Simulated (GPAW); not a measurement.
# Optical response of TiS2

Aim: the dielectric function of TiS2, and the optical constants that follow from it. The cell comes from an older database entry, whose edges can differ from later determinations, mostly by under a per cent.

Calculated with GPAW 26.7.0; DFT, PBE, plane-wave PAW (GPAW data sets), scalar-relativistic, RPA, optical limit.

The database entry behind the starting cell is an old determination (1949), so it need not match the best structure at ambient conditions.

### Step 1. The structure

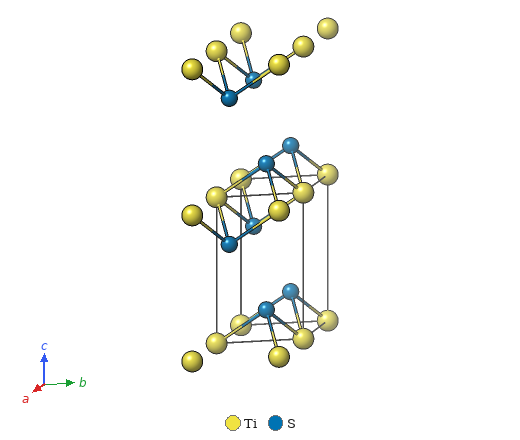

The starting structure, seen slightly off an axis (titanium yellow, sulfur blue). 2×1×2 cells are drawn. Bonds to atoms that aren't drawn are left out. Some periodic images of atoms are drawn too.

### Step 2. Ground state

The self-consistent density comes first; it also tells whether there is a gap, which decides the occupations and the need for a Drude term.

This step: DFT, PBE, plane-wave PAW (GPAW data sets), scalar-relativistic, ground state (GPAW 26.7.0).

gs.py

```python
from ase import Atoms
from ase.dft.bandgap import bandgap
from gpaw import GPAW, PW, FermiDirac

atoms = Atoms(['Ti', 'S', 'S'],
              cell=[[3.411999999993, 0.000000000000, 0.000000000000],
                    [-1.705999999996, 2.954878677706, 0.000000000000],
                    [0.000000000000, 0.000000000000, 5.695000000000]],
              scaled_positions=[[0.000000000000, 0.000000000000, 0.000000000000],
                                [0.666666666667, 0.333333333333, 0.750000000000],
                                [0.333333333333, 0.666666666667, 0.250000000000]],
              pbc=[True, True, True])
atoms.calc = GPAW(mode=PW(500), xc='PBE', kpts={'size': (8, 8, 4), 'gamma': True},
                  occupations=FermiDirac(0.05), maxiter=150, txt='gs.txt')
print('energy (eV)', atoms.get_potential_energy())
print('Fermi level (eV)', atoms.calc.get_fermi_level())
print('valence electrons', atoms.calc.get_number_of_electrons())
print('gap (eV)', bandgap(atoms.calc, output=None)[0])
print('direct gap (eV)', bandgap(atoms.calc, direct=True, output=None)[0])
atoms.calc.write('gs.gpw')
```

Command:

```sh
> OMP_NUM_THREADS=1 python gs.py
```

Numbers of over 12 decimals in the logs are rounded to 6 here.

The log of the run:

```text
__  _  _
 | _ |_)|_||  |
 |__||  | ||/\| - 26.7.0

Versions:
  Python: 3.12.14
  ASE:    3.29.0
  Numpy:  2.5.5
  Scipy:  1.18.1
  Libxc:  7.0.0

Input parameters:
  mode=PW(ecut=500.0),
  kpts=MonkhorstPack(size=(8, 8, 4), gamma=True),
  maxiter=150,
  occupations=Occupations(name='fermi-dirac', width=0.05, fixmagmom=False),
  xc=XC(name='PBE')

Diagonalizing LCAO Hamiltonian
Converting LCAO to pw mode

            S

         S

       Ti

Atoms  # Å, Bohr magnetons
|   | symbol |         x |        y |        z |    initial magnetic moments |
| 0 |     Ti |  0.000000 | 0.000000 | 0.000000 | ( 0.0000,  0.0000,  0.0000) |
| 1 |      S |  1.706000 | 0.984960 | 4.271250 | ( 0.0000,  0.0000,  0.0000) |
| 2 |      S | -0.000000 | 1.969919 | 1.423750 | ( 0.0000,  0.0000,  0.0000) |

Unit cell  # Å
| periodic |         x |        y |        z |  lengths |     angles |
|      yes |  3.412000 | 0.000000 | 0.000000 | 3.412000 |  90.000000 |
|      yes | -1.706000 | 2.954879 | 0.000000 | 3.412000 |  90.000000 |
|      yes |  0.000000 | 0.000000 | 5.695000 | 5.695000 | 120.000000 |

Number of symmetries: 12
Symmetry operations  # r_c * U_cc + t_c -> r_c
|    | kind |            matrix            |
|  0 |  σ   |  1, 1, 0,  0,-1, 0,  0, 0, 1 |
|  1 |  S6  |  1, 1, 0, -1, 0, 0,  0, 0,-1 |
|  2 |  E   |  1, 0, 0,  0, 1, 0,  0, 0, 1 |
|  3 |  C2  |  1, 0, 0, -1,-1, 0,  0, 0,-1 |
|  4 |  C2  |  0, 1, 0,  1, 0, 0,  0, 0,-1 |
|  5 |  C3  |  0, 1, 0, -1,-1, 0,  0, 0, 1 |
|  6 |  S6  |  0,-1, 0,  1, 1, 0,  0, 0,-1 |
|  7 |  σ   |  0,-1, 0, -1, 0, 0,  0, 0, 1 |
|  8 |  σ   | -1, 0, 0,  1, 1, 0,  0, 0, 1 |
|  9 |  i   | -1, 0, 0,  0,-1, 0,  0, 0,-1 |
| 10 |  C3  | -1,-1, 0,  1, 0, 0,  0, 0, 1 |
| 11 |  C2  | -1,-1, 0,  0, 1, 0,  0, 0,-1 |

BZ-sampling:
  Number of BZ points: 256
  Number of IBZ points: 35

  Monkhorst-Pack size: [8, 8, 4]
  Monkhorst-Pack shift: [0.0625, 0.0625, 0.125]

K-points  # in reciprocal-cell coordinates
|     |                                coordinates |     weight |
|   0 | (  0.00000000,   0.00000000,   0.00000000) | 0.00390625 |
|   1 | (  0.00000000,   0.00000000,   0.25000000) | 0.00781250 |
|   2 | (  0.00000000,   0.00000000,   0.50000000) | 0.00390625 |
|   3 | (  0.12500000,   0.00000000,  -0.25000000) | 0.02343750 |
|   4 | (  0.12500000,   0.00000000,   0.00000000) | 0.02343750 |
|   5 | (  0.12500000,   0.00000000,   0.25000000) | 0.02343750 |
|   6 | (  0.12500000,   0.00000000,   0.50000000) | 0.02343750 |
|   7 | (  0.25000000,  -0.12500000,   0.00000000) | 0.02343750 |
|   8 | (  0.25000000,  -0.12500000,   0.25000000) | 0.04687500 |
|   9 | (  0.25000000,  -0.12500000,   0.50000000) | 0.02343750 |
| ... |                                            |            |
|  34 | (  0.50000000,   0.50000000,   0.50000000) | 0.01171875 |

Plane wave coefficients: 1472
Cutoff: 500.0 eV

Spin-components: 1 (collinear spins)
Bands:           19
Projectors:      16
Spin-degeneracy: 2
Datatype:        complex128

Parallelization:
  kpt:    1
  domain: 1
  band:   1

Density:
  Valence electrons: 24.0
  Components: 1
  Grid points: [18 18 30]
  Charge: 0.0  # |e|

Potential:
  Grid points: [18 18 30]

species:
  Ti:
    name:    Titanium
    id:
    Z:       22.0
    valence: 12
    core:    10
    charge:  0.0  # [|e|]
    compensation charges:
      type: gauss
      rc: 0.38  # [Å]
      lmax: 2
    cutoffs:
      filter: 2.23  # [Å]
      core: 1.02  # [Å]
    projectors
    | kind |    occ | energy [eV] | rcut [Å] |
    |   3s |  2.000 |     -62.623 |    1.270 |
    |   4s |  2.000 |      -4.466 |    1.270 |
    |   3p |  6.000 |     -38.862 |    1.058 |
    |   4p |  0.000 |      -1.466 |    1.058 |
    |   3d |  2.000 |      -4.258 |    1.058 |
    |    d |        |      22.953 |    1.058 |

    Using partial waves for Ti as LCAO basis

  S:
    name:    Sulfur
    id:
    Z:       16.0
    valence: 6
    core:    10
    charge:  0.0  # [|e|]
    compensation charges:
      type: gauss
      rc: 0.24  # [Å]
      lmax: 2
    cutoffs:
      filter: 1.77  # [Å]
      core: 1.66  # [Å]
    projectors
    | kind |    occ | energy [eV] | rcut [Å] |
    |   3s |  2.000 |     -17.254 |    0.974 |
    |   3p |  4.000 |      -7.008 |    0.979 |
    |    s |        |       9.957 |    0.974 |
    |    p |        |      20.203 |    0.979 |
    |    d |        |       0.000 |    0.900 |

    Using partial waves for S as LCAO basis

Reference energy: -44939.254077  # eV

eigensolver:
  PPCG
  Converge bands: occupied
  niter=2

density mixing:
  MSR1-Mixer
  Pratt-step length: 0.05
  Maximum mixing coefficient: 0.75
  Old densities: 10
  SVD Regularization: 0.005
  Good broyden scale: 1.0
  Trust region scale: 1.0
  Backstep threshold: 4.0
  History deletion threshold: 6.0
  Fourier metric: weight=20.0, sigma=0.015

occupation numbers:
  Fermi-Dirac:
    width: 0.0500  # eV

poisson solver:
  ecut: 4000.0  # eV

xc functional:
  name: PBE with 2 nearest neighbor stencil

convergence criteria:
- Maximum [total energy] change in last 3 cyles: 0.0005 eV / valence electron
- Maximum integral of absolute [dens]ity change: 0.0001 electrons / valence electron
- Maximum integral of absolute [eigenst]ate change: 4e-08 eV^2 / valence electron
maximum number of iterations: 150

SCF iterations
|iter     |      energy | eigst |  dens |
|iter:   1||  -19.492229 | +0.12 |       |
|iter:   2||  -19.231871 | -1.76 | -1.04 |
|iter:   3||  -18.674162 | -1.32 | -1.11 |
|iter:   4||  -18.681797 | -2.54 | -1.54 |
|iter:   5||  -18.693254 | -3.07 | -1.79 |
|iter:   6||  -18.688201c| -3.32 | -2.08 |
|iter:   7||  -18.687587c| -4.42 | -2.68 |
|iter:   8||  -18.687614c| -5.85 | -3.45 |
|iter:   9||  -18.687607c| -7.15 | -4.09c|
|iter:  10||  -18.687610c| -7.54c| -4.70c|

Converged in 10 steps
SCF loop duration: 16.750 s (1.675 s/step)
Energy contributions relative to reference atoms: (reference = -44939.254077)

Energy contributions:
  Kinetic:          19.917351
  Coulomb:         -22.384540
  Zero:              0.165741
  External:          0.000000
  Xc:              -16.383236
  Entropy:          -0.005849
  Spinorbit:         0.000000
  ----------------------------
  Free energy:     -18.690534
  Extrapolated:    -18.687610

dipole moment: (-5.455215, -9.448710, -18.210698)  # |e|*Ang

Fermi level: 5.868
Eigenvalues  # (at kpt = [0.000, 0.000, 0.000])
| band index |      eig [eV] | occ [0-2] |
|          0 |       -51.788 |     2.000 |
|        ... |               |           |
|          2 |       -27.977 |     2.000 |
|          3 |       -27.977 |     2.000 |
|          4 |        -7.895 |     2.000 |
|          5 |        -6.216 |     2.000 |
|          6 |         0.530 |     2.000 |
|          7 |         3.091 |     2.000 |
|          8 |         3.091 |     2.000 |
|          9 |         5.829 |     1.373 |
|         10 |         5.924 |     0.493 |
|         11 |         5.924 |     0.493 |
|         12 |         6.353 |     0.000 |
|         13 |         6.353 |     0.000 |
|         14 |         6.768 |     0.000 |
|         15 |         9.299 |     0.000 |
|         16 |         9.299 |     0.000 |
|         17 |        11.911 |     0.000 |
|         18 |        12.723 |     0.000 |

No gap
No difference between direct/indirect transitions

--- standard output ---
energy (eV) -18.687610
Fermi level (eV) 5.867762
valence electrons 24.0
gap (eV) 0.0
direct gap (eV) 0.0
```

Run time: 19 s. Hardware: 1 thread of Arm Neoverse V1, shared host; peak memory 0.16 GiB.

Read-outs, printed or worked out from the files:

| Item | Value |
| --- | --- |
| energy | -18.69 eV |
| Fermi energy | 5.868 eV |
| electrons | 24 |

There are states at the Fermi level within the smearing, so the occupations stay smeared and the carriers get a Drude term.

### Step 3. Bands for the response

The response needs many more empty bands than the density does.

This step: DFT, PBE, plane-wave PAW (GPAW data sets), scalar-relativistic, bands at fixed density (GPAW 26.7.0).

nscf.py

```python
from ase.dft.bandgap import bandgap
from gpaw import GPAW, FermiDirac

calc = GPAW('gs.gpw').fixed_density(kpts={'size': (11, 11, 6), 'gamma': True}, nbands=47, convergence={'bands': 41},
                                    occupations=FermiDirac(0.05), txt='nscf.txt')
print('gap (eV)', bandgap(calc, output=None)[0])
print('direct gap (eV)', bandgap(calc, direct=True, output=None)[0])
print('top band over the Fermi level (eV)', min(calc.get_eigenvalues(kpt=k)[40] for k in range(len(calc.get_ibz_k_points()))) - calc.get_fermi_level())
calc.write('full.gpw', mode='all')
```

Command:

```sh
> OMP_NUM_THREADS=1 python nscf.py
```

The log of the run:

```text
Diagonalizing LCAO Hamiltonian
Converting LCAO to pw mode
convergence criteria:
- Maximum integral of absolute [eigenst]ate change: 4e-08 eV^2 / valence electron
maximum number of iterations: 150

SCF iterations
|iter     |      energy | eigst |  dens |
|iter:   1||             | +3.42 |       |
|iter:   2||             | +2.06 |       |
|iter:   3||             | +1.10 |       |
|iter:   4||             | +0.02 |       |
|iter:   5||             | -0.98 |       |
|iter:   6||             | -2.00 |       |
|iter:   7||             | -2.91 |       |
|iter:   8||             | -3.92 |       |
|iter:   9||             | -4.82 |       |
|iter:  10||             | -5.82 |       |
|iter:  11||             | -6.66 |       |
|iter:  12||             | -7.33 |       |
|iter:  13||             | -7.85c|       |
SCF steps: 13
  __  _  _
 | _ |_)|_||  |
 |__||  | ||/\| - 26.7.0

Versions:
  Python: 3.12.14
  ASE:    3.29.0
  Numpy:  2.5.5
  Scipy:  1.18.1
  Libxc:  7.0.0

Input parameters:
  mode=PW(ecut=500.0),
  convergence={'bands': 41},
  gpts=array([18, 18, 30]),
  kpts=MonkhorstPack(size=(11, 11, 6), gamma=True),
  maxiter=150,
  nbands=47,
  occupations=Occupations(name='fermi-dirac', width=0.05, fixmagmom=False),
  parallel={},
  xc=XC(name='PBE')

--- standard output ---
gap (eV) 0.0
direct gap (eV) 0.0
top band over the Fermi level (eV) 26.171076
```

Run time: 2.1 min. Hardware: 1 thread; peak memory 0.27 GiB.

### Step 4. Dielectric function, RPA

Transitions between filled and empty bands, summed over the zone, give the optical response, so mesh, band count and broadening shape it.

The induced potential is part of this response.

This step: DFT, PBE, plane-wave PAW (GPAW data sets), scalar-relativistic, RPA, optical limit (GPAW 26.7.0).

df.py

```python
from gpaw.response.df import DielectricFunction

df = DielectricFunction('full.gpw', frequencies={'type': 'nonlinear', 'domega0': 0.03, 'omega2': 8},
                        ecut=60,
                        eta=0.1,
                        nbands=41,
                        rate=0.1,
                        txt='df.txt')
for direction in ['x', 'z']:
    df.get_dielectric_function(xc='RPA', direction=direction, filename=f'df_{direction}.csv')
```

Command:

```sh
> OMP_NUM_THREADS=1 python df.py
```

The log of the run:

```text
Using integrator: PointIntegrator
NonLinearFrequencyDescriptor(from 0.000 to 88.070 eV, 529 points)
Nonperiodic BCs:  [False False False]
Using integrator: PointIntegrator
NonLinearFrequencyDescriptor(from 0.000 to 88.070 eV, 529 points)
Nonperiodic BCs:  [False False False]
Using integrator: PointIntegrator

Calculating chi0 body with:
    Ground state adapter containing:
    Number of spins: 1
    Number of kpoints: 726
    Number of irreducible kpoints: 84
    Number of completely occupied states: 9
    Number of partially occupied states: 14

    Linear response parametrization:
    q_c: [0.0, 0.0, 0.0]
    Number of frequency points: 529
    Planewave cutoff: 60.0
    Number of bands: 41
    Number of planewaves: 67
    Broadening (eta): 0.1

Integrating chi0 body.

Symmetries of q_c:
    Direct symmetries (Uq -> q): 12
    Indirect symmetries (TUq -> q): 0
In total 12 allowed symmetries.

84 groups of equivalent kpoints. 88.429752% reduction.

Integral kind: spectral function

Calculating chi0 optical extensions with:
    Ground state adapter containing:
    Number of spins: 1
    Number of kpoints: 726
    Number of irreducible kpoints: 84
    Number of completely occupied states: 9
    Number of partially occupied states: 14

    Linear response parametrization:
    Number of frequency points: 529
    Planewave cutoff: 60.0
    Number of bands: 41
    Number of planewaves: 67
    Broadening (eta): 0.1
Integrating chi0 head and wings.

Symmetries of q_c:
    Direct symmetries (Uq -> q): 12
    Indirect symmetries (TUq -> q): 0
In total 12 allowed symmetries.

84 groups of equivalent kpoints. 88.429752% reduction.

Integral kind: spectral function wings

Calculating drude chi0 with:
    Number of frequency points:529
    Plasma frequency decay rate: 0.1 eV

    Ground state adapter containing:
    Number of spins: 1
    Number of kpoints: 726
    Number of irreducible kpoints: 84
    Number of completely occupied states: 9
    Number of partially occupied states: 14

Symmetries of q_c:
    Direct symmetries (Uq -> q): 12
    Indirect symmetries (TUq -> q): 0
In total 12 allowed symmetries.

84 groups of equivalent kpoints. 88.429752% reduction.

Integral kind: intraband
Plasma frequency:
[[0.58+0.j 0.  -0.j 0.  +0.j]
 [0.  -0.j 0.58+0.j 0.  +0.j]
 [0.  +0.j 0.  -0.j 0.6 +0.j]]
```

Wall time 25 s (1 thread); peak memory 0.34 GiB.

Some rows of df_x.csv (energy; Re and Im without local fields; Re and Im with them):

```text
0.000000, 61.336782, 0.000000, 60.043943, 0.000000
0.555532, 20.459108, 17.963672, 19.420689, 17.284855
1.143969, 18.234540, 21.526140, 17.234952, 20.348669
1.768324, 1.396105, 22.645542, 2.274673, 22.317033
2.431988, 2.767609, 8.723192, 2.442332, 8.994563
3.138794, 6.639195, 8.495273, 5.756622, 8.144859
3.893091, 3.112891, 10.775571, 2.837368, 9.729749
4.699832, -0.482976, 9.983623, 0.028853, 9.426971
5.564682, -1.951843, 5.258495, -1.977761, 5.403236
6.494155, -1.626091, 3.136230, -1.923697, 3.105750
7.495775, 0.976446, 1.450928, 0.523026, 1.443337
8.578281, 2.628137, 2.695785, 1.737988, 2.402699
9.751884, 1.309768, 5.158347, 0.728080, 4.069519
11.028587, 0.058915, 3.663592, -0.367437, 2.312219
12.422601, -1.219072, 3.016790, -0.342234, 1.990859
13.950874, -1.681531, 2.057348, -0.320633, 1.919318
15.633783, -0.954924, 0.871543, -0.295518, 0.978014
17.496047, -0.478665, 0.534613, 0.037289, 0.850950
19.567954, -0.096266, 0.230186, -0.019946, 0.587099
```

The Im ε has structure finer than the step of the table below, so its rows give means over 2 eV, whole bins alone (the curve runs from 0.305 to 21.9 eV). Peaks (eV: height): E ∥ x 0.5: 17.4, 1.1: 20.3, 1.6: 23.9, 4.4: 10.3; E ∥ z 1.1: 6.71, 1.6: 6.24, 5.5: 4.26, 6.9: 3.62, 9.2: 6.21, 9.8: 6.35, 11.2: 3.45.

Sum at mesh points, not converged in k. Im ε against photon energy; means over each step:

| photon energy (eV) | E ∥ x | E ∥ z |
| --- | --- | --- |
| 2 | 13.7 | 3.91 |
| 4 | 9.05 | 3.33 |
| 6 | 4.41 | 3.50 |
| 8 | 2.13 | 3.74 |
| 10 | 3.49 | 4.48 |
| 12 | 2.15 | 2.61 |
| 14 | 1.67 | 2.02 |
| 16 | 0.997 | 1.28 |
| 18 | 0.886 | 0.951 |
| 20 | 0.594 | 0.667 |

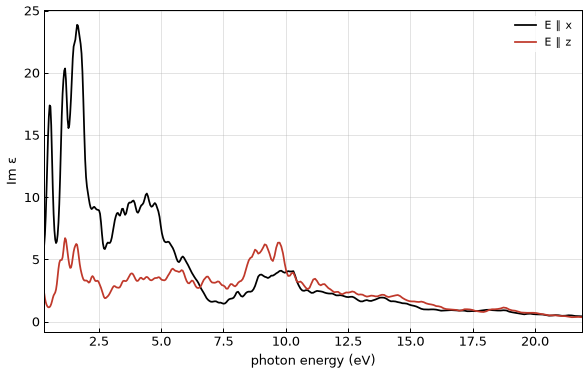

Im ε, plotted against photon energy.

(Continued in part 2 of 2.)

[Machine, clock and banner lines and Python warnings are left out of the logs.]

[Logs are printed without paths, hosts, clocks, repeated set-up lines and the standing remarks that a program may print on its own settings, such as how far it seeks lower states.]

[Hosts, paths, dates, database ids (printed as entryN), source tags and the programs' standing remarks are cut or masked in the printed files.]
